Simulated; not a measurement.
# Single-point calculation, with input and output: Mo2S4O (part 1 of 2)

- system: Mo2S4O (slab, 7 atoms in the cell)
- method: DFT PBE, scalar-relativistic, plane waves, PAW, PAW set soft_1, spin-polarised

The structure derives from an entry of the Crystallography Open Database. Figures and captions count atoms from 1; the log counts them from 0 in places.

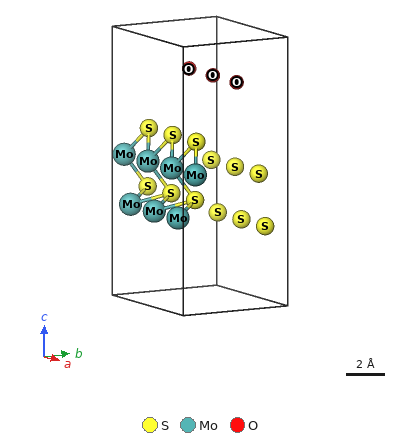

**Figure 1.** The structure (ball-and-stick view of the 3 × 1 repeat of the cell, with the vacuum cut short, seen slightly off an axis). An atom can appear more than once, as a periodic image.

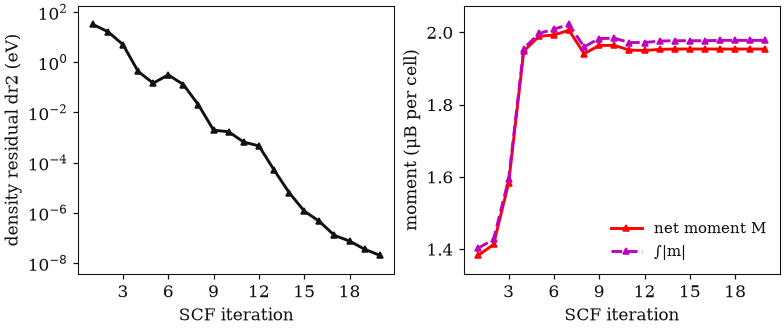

**Figure 2.** Convergence of the self-consistent field: density residual dr2 and magnetic moment against the SCF iteration. The residual comes down, with one marked jump up, by a factor of about 2, at step 6. The net moment goes from 1.4 to 2.0 μB per cell.

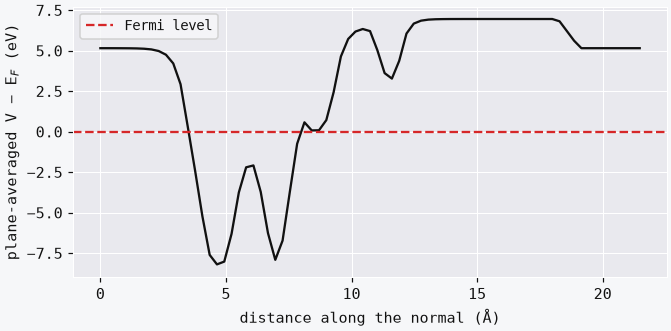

**Figure 3.** Plane average of the electrostatic potential energy of an electron across the cell, from the Fermi level. The vacuum level lies 6.95 eV above the Fermi level on the upper side and 5.15 eV on the lower.

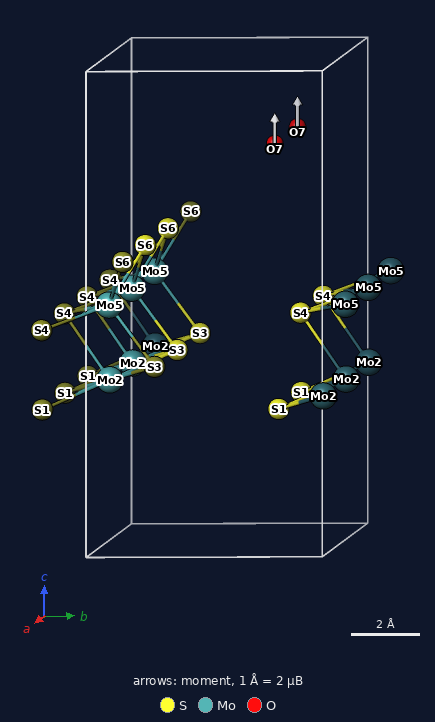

**Figure 4.** Magnetic moments of the sites as white arrows (ball-and-stick view of the 2 × 1 repeat of the cell, with the vacuum cut short, seen slightly off an axis; neighbours outside the cell are drawn fainter; atoms are numbered from 1 in the order of the input); small moments hardly show. The run is collinear, so the axis drawn is arbitrary. Site moments: O7 (1.90 μB). They are counted near the atoms and needn't add up to the moment of the cell.

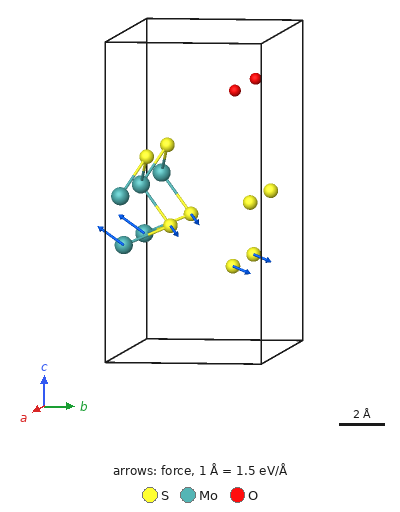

**Figure 5.** Forces on the atoms as blue arrows (ball-and-stick view of the 2 × 1 repeat of the cell, with the vacuum cut short, seen slightly off an axis); the smallest are left out. The largest act on Mo2 (2.20 eV/Å); S1 (1.34 eV/Å); S3 (0.96 eV/Å). Atoms are counted from 1 in the order of the input and aren't labelled in the picture. The geometry is not a stationary point of this energy.

The input that produced these results follows, with the program's output.

## The input
```yaml
crystal:
  lattice:
    - [3.1925845544, 0.0, 0.0]
    - [-1.5962922772, 6.7935280079, 0.0]
    - [0.0, 0.0, 21.7642745314]
  atoms:
    - { symbol: S, position: [0.902891696, 0.805783392, 0.1837874262] }
    - { symbol: Mo, position: [0.5276060385, 0.055212077, 0.2158673382] }
    - { symbol: S, position: [0.1523203809, 0.3046407619, 0.2479472502] }
    - { symbol: S, position: [0.4266283358, 0.8528921034, 0.3049888882] }
    - { symbol: Mo, position: [0.0514810311, 0.1025175806, 0.3307824578] }
    - { symbol: S, position: [0.6065987334, 0.2130360192, 0.4026908647] }
    - { symbol: O, position: [1.1065987334, 0.7130360192, 0.5299636574], spin: 2.0 }
basis:
  ecutwfc: 420
kpoints:
  mp_grid: { grid: [9, 4, 1] }
hamiltonian:
  xc: pbe
  pseudopotentials: { kind: paw, paw: { folder: soft_1 } }
scf:
  occupations: { method: gaussian, width: 0.1 }
output:
  forces: true
  eigenvalues: true
  populations: true
magnetization:
  spin_polarized: true
efield:
  axis: 3
  dipole_correction: true
  ramp_width: 0.04
```

Launch command:
```bash
dft run input.yaml --threads 1 --pin off --max-ram 3072MiB --backend cpu --events-out ev --progress --plain --runs-dir out
```

## Log
```
Engine: dft, x86_64-unknown-linux-gnu
Pseudopotentials: kind: paw
Pseudopotential: S, paw, valence charge 6, recommended cutoff 420 eV (normal), [file]
Pseudopotential: Mo, paw, valence charge 14, recommended cutoff 420 eV (normal), [file]
Pseudopotential: O, paw, valence charge 6, recommended cutoff 420 eV (normal), [file]
Functional definition: PBE
  parameter kappa = 0.804
  parameter beta = 0.06672455060314922
  exchange = pbe_x(kappa = kappa, mu = beta*pi^2/3)
  correlation = pbe_c(beta = beta)
Crystal: 7 atoms, lattice volume = 472.043 Å³
Basis set: ecut = 420 eV, 9259 PW (Γ), exchange–correlation on 48×96×300 points (8 copies of the dense FFT grid, shifted against one another)
Bands: 37, of which v1, the nominal top of the filled ones, is band 29 counted from 1 (28 counted from 0)
Symmetry: 1 space group operations
k-points: 19 of 36 (time reversal used)
Non-local potential: S, projectors of the file, l = 0: 2, l = 1: 2, l = 2: 1
Non-local potential: Mo, projectors of the file, l = 0: 3, l = 1: 2, l = 2: 2, l = 3: 1
Non-local potential: O, projectors of the file, l = 0: 2, l = 1: 2, l = 2: 1
PAW form: soft (Blöchl's): semilocal exchange-correlation on the pseudo side does not see the compensation charge
PAW one-centre angular grid: S, 110 points (default); XC on 64 Gauss nodes
PAW one-centre angular grid: Mo, 590 points (default); XC on 64 Gauss nodes
PAW one-centre angular grid: O, 110 points (default); XC on 64 Gauss nodes
Starting moments: Σ|m| = 2 μB on 1 of 7 sites
Initial wavefunctions: pseudopotential atomic-orbital guess
Functional: x = pbe(κ = 0.804, μ = 0.2195149727645171), c = pbe(β = 0.06672455060314922)
```

The PBE single point behind this (7 atoms in its input) took 69 s of wall time on one thread of Intel Xeon 6975P-C (Granite Rapids), with a peak memory of 0.91 GiB. The host was shared with other jobs. The program was a development build.
